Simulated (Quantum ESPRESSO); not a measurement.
**VS2: which magnetic order is lowest**

A self-consistent run ends on one state, which hangs on the start. Several orders of VS2 are started in Quantum ESPRESSO and their energies compared.

Method: PBE; plane waves with GBRV 1.5 PBE potentials, no spin-orbit coupling, in Quantum ESPRESSO 7.5.

## 1. Starting point

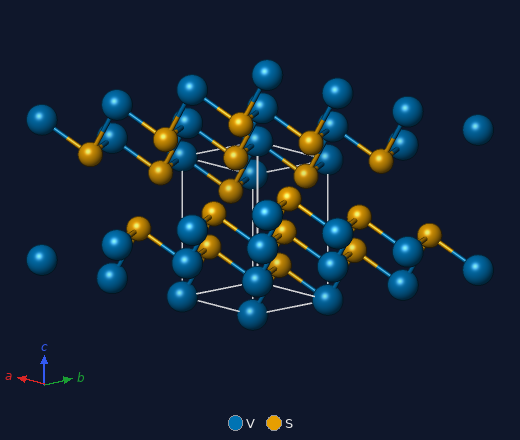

The cell as given, from a free direction (vanadium blue, sulfur orange). 3×3×1 cells are drawn. Bonds to atoms that aren't drawn are left out. Some periodic images of atoms are drawn too.

As a file:

```cif
data_structure
_symmetry_space_group_name_H-M 'P 1'
_symmetry_Int_Tables_number 1
_cell_length_a 3.2697
_cell_length_b 3.2697
_cell_length_c 5.9331
_cell_angle_alpha 90.000
_cell_angle_beta 90.000
_cell_angle_gamma 120.000
_cell_volume 54.93
loop_
_atom_site_label
_atom_site_type_symbol
_atom_site_fract_x
_atom_site_fract_y
_atom_site_fract_z
_atom_site_occupancy
V1 V 0.00000 0.00000 0.00000 1
S2 S 0.66667 0.33333 0.76062 1
S3 S 0.33333 0.66667 0.23938 1
```

The cell comes from Materials Project 2023-11-01, a database of computed structures, and need not be the stable phase.

## 2. Run 1 (ferro +)

The signs are those of the starting moments on the seeded atoms, the atoms that are given a moment.

ASE passes magmoms on as starting_magnetization. pw.x reads values of 1 or more as Bohr magnetons; where all are smaller, it reads them as fractions of the valence charge.

The input, pw.py:

```python
from ase import Atoms
from ase.calculators.espresso import Espresso, EspressoProfile

atoms = Atoms(['V', 'S', 'S'],
    cell=[[3.26966523, 0.0, 0.0],
         [-1.63483261, 2.83161315, 0.0],
         [0.0, 0.0, 5.93307177]],
    scaled_positions=[[0.0, 0.0, 0.0],
         [0.66666667, 0.33333333, 0.76062333],
         [0.33333333, 0.66666667, 0.23937667]],
    pbc=True,
    magmoms=[2.0, 0.0, 0.0])
input_data = {
    'control': {'calculation': 'scf', 'prefix': 'pwscf', 'outdir': './tmp', 'disk_io': 'nowf', 'tprnfor': True, 'tstress': True},
    'system': {'ecutwfc': 40.0, 'ecutrho': 280.0, 'nbnd': 21, 'occupations': 'smearing', 'smearing': 'fd', 'degauss': 0.00367493, 'nspin': 2},
    'electrons': {'conv_thr': 6e-09, 'electron_maxstep': 150, 'mixing_beta': 0.3},
}
atoms.calc = Espresso(
    profile=EspressoProfile(command='mpirun -n 2 pw.x -nk 2', pseudo_dir='pseudo'),
    pseudopotentials={'V': 'v_pbe_v1.4.uspp.F.UPF', 'S': 's_pbe_v1.4.uspp.F.UPF'},
    input_data=input_data,
    kpts=(8, 8, 4),
    koffset=(0, 0, 0))
atoms.get_potential_energy()
energy = atoms.calc.results['free_energy']
print(f'free energy: {energy:.6f} eV')
print('site moments (muB):', atoms.get_magnetic_moments().round(3))
```

On the command line:

```
$ OMP_NUM_THREADS=1 python3 pw.py > pw.log
```

Output:

```text
free energy: -2632.155305 eV
site moments (muB): [ 0.625 -0.034 -0.034]

--- espresso.pwo ---
Program PWSCF v.7.5 starts

Warning: card &CELL ignored
Warning: card &FCP ignored
Warning: card &RISM ignored

     Message from routine setup:
     using ibrav=0 with symmetry is DISCOURAGED, use correct ibrav instead

     K-points division:     npool     =       2
     Subspace diagonalization in iterative solution of the eigenvalue problem:

     G-vector sticks info
     --------------------
     sticks:   dense  smooth     PW     G-vecs:    dense   smooth      PW
     Sum         745     421    121                29387    12693    2125

     Using Slab Decomposition

     bravais-lattice index     =            0
     lattice parameter (alat)  =       6.1788  a.u.
     unit-cell volume          =     370.6922 (a.u.)^3
     number of atoms/cell      =            3
     number of atomic types    =            2
     number of electrons       =        25.00
     number of Kohn-Sham states=           21
     kinetic-energy cutoff     =      40.0000  Ry
     charge density cutoff     =     280.0000  Ry
     scf convergence threshold =      6.0E-09
     mixing beta               =       0.3000
     number of iterations used =            8  plain     mixing
     Exchange-correlation=  SLA  PW   PBX  PBC
                           (   1   4   3   4   0   0   0)

     celldm(1)=   6.178772  celldm(2)=   0.000000  celldm(3)=   0.000000
     celldm(4)=   0.000000  celldm(5)=   0.000000  celldm(6)=   0.000000

     crystal axes: (cart. coord. in units of alat)
               a(1) = (   1.000000   0.000000   0.000000 )
               a(2) = (  -0.500000   0.866025   0.000000 )
               a(3) = (   0.000000   0.000000   1.814581 )

     reciprocal axes: (cart. coord. in units 2 pi/alat)
               b(1) = (  1.000000  0.577350 -0.000000 )
               b(2) = (  0.000000  1.154701  0.000000 )
               b(3) = (  0.000000 -0.000000  0.551091 )

     PseudoPot. # 1 for V  read from file:
     v_pbe_v1.4.uspp.F.UPF
     Pseudo is Ultrasoft + core correction, Zval = 13.0
     Generated by new atomic code, or converted to UPF format
     Using radial grid of  853 points,  6 beta functions with:
                l(1) =   0
                l(2) =   0
                l(3) =   1
                l(4) =   1
                l(5) =   2
                l(6) =   2
     Q(r) pseudized with  8 coefficients,  rinner =    1.100   1.100   1.100
                                                       1.100   1.100

     PseudoPot. # 2 for S  read from file:
     s_pbe_v1.4.uspp.F.UPF
     Pseudo is Ultrasoft + core correction, Zval =  6.0
     Generated by new atomic code, or converted to UPF format
     Using radial grid of  907 points,  6 beta functions with:
                l(1) =   0
                l(2) =   0
                l(3) =   1
                l(4) =   1
                l(5) =   2
                l(6) =   2
     Q(r) pseudized with  8 coefficients,  rinner =    1.300   1.300   1.300
                                                       1.300   1.300

     atomic species   valence    mass     pseudopotential
     V                13.00    50.94150     V ( 1.00)
     S                 6.00    32.06000     S ( 1.00)

     Starting magnetic structure
     atomic species   magnetization
     V               0.154
     S               0.000

     12 Sym. Ops., with inversion, found

   Cartesian axes

     site n.     atom                  positions (alat units)
         1        V      tau(   1) = (   0.0000000   0.0000000   0.0000000  )
         2        S      tau(   2) = (   0.5000000   0.2886751   1.3802125  )
         3        S      tau(   3) = (  -0.0000000   0.5773503   0.4343683  )

     number of k points=    35  Fermi-Dirac smearing, width (Ry)=  0.0037
                       cart. coord. in units 2pi/alat
        k(    1) = (   0.0000000   0.0000000   0.0000000), wk =   0.0039062
        k(    2) = (   0.0000000   0.0000000   0.1377729), wk =   0.0078125
        k(    3) = (   0.0000000   0.0000000  -0.2755457), wk =   0.0039062
        k(    4) = (   0.0000000   0.1443376   0.0000000), wk =   0.0234375
        k(    5) = (   0.0000000   0.1443376   0.1377729), wk =   0.0234375
        [... 30 further k-points ...]

     Dense  grid:    29387 G-vectors     FFT dimensions: (  36,  36,  60)

     Smooth grid:    12693 G-vectors     FFT dimensions: (  25,  25,  45)

     Check: negative core charge=   -0.000001
     Generating pointlists ...
     new r_m :   0.2980 (alat units)  1.8415 (a.u.) for type    1
     new r_m :   0.2980 (alat units)  1.8415 (a.u.) for type    2

     Initial potential from superposition of free atoms

     starting charge      24.9987, renormalised to      25.0000

     negative rho (up, down):  6.066E-04 4.429E-04
     Starting wfcs are   18 randomized atomic wfcs +    3 random wfcs

     Self-consistent Calculation

     iteration #  1     ecut=    40.00 Ry     beta= 0.30
     Davidson diagonalization with overlap
     ethr =  1.00E-02,  avg # of iterations =  5.1

     Threshold (ethr) on eigenvalues was too large:
     Diagonalizing with lowered threshold

     Davidson diagonalization with overlap
     ethr =  6.53E-04,  avg # of iterations =  1.9

     negative rho (up, down):  5.672E-04 6.116E-04

     total energy              =    -193.42501223 Ry
     estimated scf accuracy    <       0.17299139 Ry

     total magnetization       =     0.97 Bohr mag/cell
     absolute magnetization    =     1.33 Bohr mag/cell

     iteration #  2     ecut=    40.00 Ry     beta= 0.30
     Davidson diagonalization with overlap
     ethr =  6.92E-04,  avg # of iterations =  1.9

     negative rho (up, down):  5.077E-04 6.473E-04

     total energy              =    -193.42342421 Ry
     estimated scf accuracy    <       0.18071682 Ry

     total magnetization       =     1.05 Bohr mag/cell
     absolute magnetization    =     1.55 Bohr mag/cell

     iteration #  3     ecut=    40.00 Ry     beta= 0.30
     Davidson diagonalization with overlap
     ethr =  6.92E-04,  avg # of iterations =  1.3

     negative rho (up, down):  4.469E-04 7.674E-04

     total energy              =    -193.45123861 Ry
     estimated scf accuracy    <       0.06074510 Ry

     total magnetization       =     0.90 Bohr mag/cell
     absolute magnetization    =     1.30 Bohr mag/cell

     [... further iterations left out ...]

     iteration # 10     ecut=    40.00 Ry     beta= 0.30
     Davidson diagonalization with overlap
     ethr =  2.25E-08,  avg # of iterations =  2.7

     negative rho (up, down):  4.526E-04 8.269E-04

     total energy              =    -193.45986035 Ry
     estimated scf accuracy    <       0.00000107 Ry

     total magnetization       =     0.68 Bohr mag/cell
     absolute magnetization    =     0.90 Bohr mag/cell

     iteration # 11     ecut=    40.00 Ry     beta= 0.30
     Davidson diagonalization with overlap
     ethr =  4.27E-09,  avg # of iterations =  2.4

     negative rho (up, down):  4.523E-04 8.273E-04

     total energy              =    -193.45986340 Ry
     estimated scf accuracy    <       0.00000024 Ry

     total magnetization       =     0.67 Bohr mag/cell
     absolute magnetization    =     0.88 Bohr mag/cell

     iteration # 12     ecut=    40.00 Ry     beta= 0.30
     Davidson diagonalization with overlap
     ethr =  9.79E-10,  avg # of iterations =  2.1

     negative rho (up, down):  4.522E-04 8.274E-04

     total energy              =    -193.45986353 Ry
     estimated scf accuracy    <       0.00000004 Ry

     total magnetization       =     0.67 Bohr mag/cell
     absolute magnetization    =     0.88 Bohr mag/cell

     iteration # 13     ecut=    40.00 Ry     beta= 0.30
     Davidson diagonalization with overlap
     ethr =  1.58E-10,  avg # of iterations =  2.5

     negative rho (up, down):  4.523E-04 8.272E-04

     Magnetic moment per site  (integrated on atomic sphere of radius R)
     atom   1 (R=0.298)  charge= 10.6763  magn=  0.6248
     atom   2 (R=0.298)  charge=  3.9825  magn= -0.0343
     atom   3 (R=0.298)  charge=  3.9825  magn= -0.0343

     End of self-consistent calculation

     [... lines left out ...]
     the Fermi energy is     8.3271 ev

!    total energy              =    -193.45986357 Ry
     estimated scf accuracy    <          5.7E-09 Ry
     smearing contrib. (-TS)   =      -0.00085655 Ry
     internal energy E=F+TS    =    -193.45900701 Ry

     The total energy is F=E-TS. E is the sum of the following terms:
     one-electron contribution =    -115.66706766 Ry
     hartree contribution      =      66.40032890 Ry
     xc contribution           =     -36.47433002 Ry
     ewald contribution        =    -107.71793824 Ry

     total magnetization       =     0.67 Bohr mag/cell
     absolute magnetization    =     0.88 Bohr mag/cell

     convergence has been achieved in  13 iterations

     negative rho (up, down):  4.523E-04 8.272E-04

     Forces acting on atoms (cartesian axes, Ry/au):

     atom    1 type  1   force =    -0.00000000    0.00000000    0.00000000
     atom    2 type  2   force =     0.00000000    0.00000000   -0.00618314
     atom    3 type  2   force =     0.00000000    0.00000000    0.00618314

     Total force =     0.008744     Total SCF correction =     0.000127

     Computing stress (Cartesian axis) and pressure

     negative rho (up, down):  4.523E-04 8.272E-04
          total   stress  (Ry/bohr**3)                   (kbar)     P=       -8.53
  -0.00016792   0.00000000   0.00000000          -24.70        0.00        0.00
   0.00000000  -0.00016792   0.00000000            0.00      -24.70        0.00
   0.00000000   0.00000000   0.00016179            0.00        0.00       23.80

=------------------------------------------------------------------------------=
   JOB DONE.
=------------------------------------------------------------------------------=
```

Wall time 28 s (2 MPI ranks of Arm Neoverse V1, shared host); peak memory 0.33 GiB; 56 s of CPU time.

Spin moment in the atom's sphere by atom:

```csv
atom,spin moment in the atom's sphere (μB)
V1,0.625
S2,-0.034
S3,-0.034
```

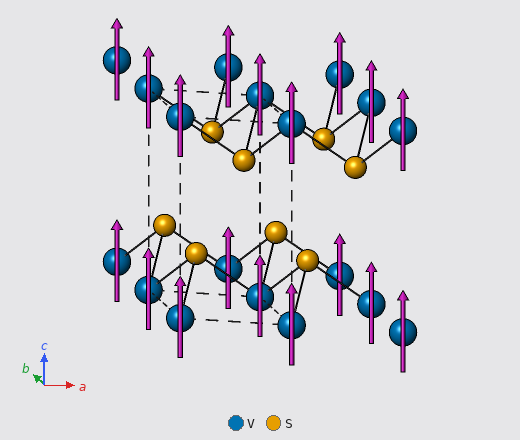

Spin moment in the atom's sphere as arrows, the longest 0.625 μB. Up and down stand for the sign. Arrows give size and sign along the axis of quantisation, drawn up and down the page. Bonds to atoms that aren't drawn are left out. 2×2×1 cells are drawn. Some periodic images of atoms are drawn too.

This step gave:

- smearing term TS: 0.01165 eV
- pressure: -0.8535 GPa
- magnetization: 0.674 μB
- absolute magnetization: 0.882 μB
- final state: ferromagnetic

(Part 1 of 3 ends here.)

[Logs and program files are shortened in this print: banners, set-up blocks, solver, clock and traceback lines can be left out without a mark of their own.]

[Logs are printed without paths, hosts, clocks, repeated set-up lines and the standing remarks that a program may print on its own settings, such as how far it seeks lower states.]

[Hosts, paths, dates, database ids (printed as entryN), source tags and the programs' standing remarks are cut or masked in the printed files.]

[Where a cell is said to come from a database of computed structures, the database is the Materials Project.]
